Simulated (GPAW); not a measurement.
# A resonance of the Ag L₃ edge of Ag (Silver, Fm-3m) against bond length

The cell was scaled uniformly, with the atoms at fixed fractional places, and the Ag L₃ spectrum of atom 1 (12 Ag at 2.89 Å (cuboctahedral, site symmetry m-3m) at V × 1) was computed each time (GPAW, RPBE, excited-electron core hole (neutral cell), 8-atom cell with 5.8 Å between holes, 6×6×6 k points, dipole transitions, Gaussian full width 2.4 eV up to 4 eV, rising linearly to 3.5 eV at 25 eV). One of the maxima over 12 eV that can be followed through the series is drawn at random; its energy counts from each run's own zero, the lowest empty level, and is refined by a parabola through three grid points.

| volume | nearest distance R (Å) | maximum (eV) |
| --- | --- | --- |
| V × 0.91 | 2.799 | 25.05 |
| V × 0.94 | 2.830 | ? |
| V × 1 | 2.889 | 24.05 |
| V × 1.06 | 2.946 | 23.38 |

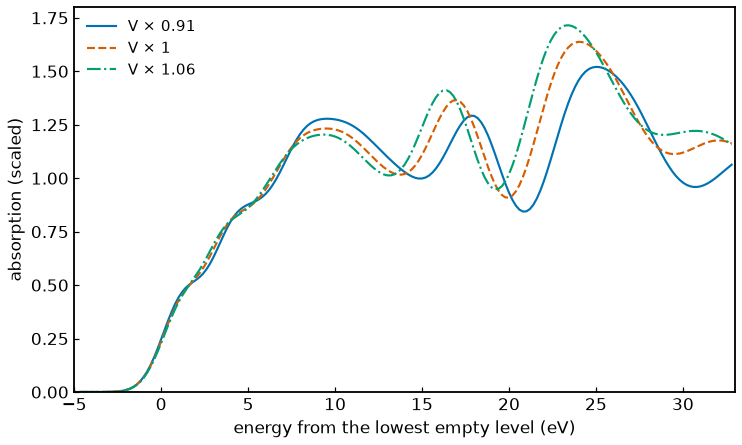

The spectra of the runs whose value is given.

Q: A scattering resonance should follow E = a + b/R². Fit this to the given rows and predict the maximum at V × 0.94.

With x = 1/R²: 0.12764, 0.11981 and 0.11522 Å⁻², mean 0.12089; the mean of E is 24.160 eV. Σ(x − x̄)(E − Ē) = 0.01055 and Σ(x − x̄)² = 7.888e-05, so b = 133.7 eV Å² and a = 24.160 − 133.7 × 0.12089 = 7.99 eV. The line passes the given rows within 0.03 eV. At R = 2.830 Å, x = 0.12486 and E = 24.69 eV. The run gives 24.79 eV: the interpolation misses by -0.10 eV, against a total move of 1.67 eV over the series. The offset a shouldn't be read as the rule's energy origin: the zero itself moves with volume. Over so small a range of R any smooth trend fits this form. Only the L₃ part is meant: spin–orbit coupling of the core level isn't computed and the L₂ copy isn't added. The script folds with a Gaussian, whereas the core hole's own line is a Lorentzian, so the onset is too steep and the first peak too high.

Wall times in the study that this comes from, which may hold more runs than are used here (GPAW, RPBE, Ag, cutoff 430 eV), all on 2 MPI ranks of Arm Neoverse V1, shared host:

| run | atoms | k-mesh | spectrum's k-mesh | empty bands | core hole | wall time |
| --- | --- | --- | --- | --- | --- | --- |
| SCF | 1 | 10×10×10 | – | – | – | 7 s |
| core-level spectrum | 8 | 5×5×5 | 6×6×6 | 84 | XCH | 2.2 min |
| core-level spectrum | 8 | 6×6×6 | 6×6×6 | 77 | XCH | 2.3 min |
| core-level spectrum | 8 | 5×5×5 | 6×6×6 | 79 | XCH | 2.1 min |
| core-level spectrum | 8 | 5×5×5 | 6×6×6 | 89 | XCH | 2.5 min |

[Hosts, paths, dates, database ids (printed as entryN), source tags and the programs' standing remarks are cut or masked in the printed files.]

[Lists of maxima count a maximum above −3 eV only where it reaches 4 % of the highest in the window and stands out from its surroundings by 2 % of it (1.5 % where it reaches 55 %); shoulders and weaker maxima are passed over, and of the rest the first, up to two pre-edge ones and the few strongest are named.]
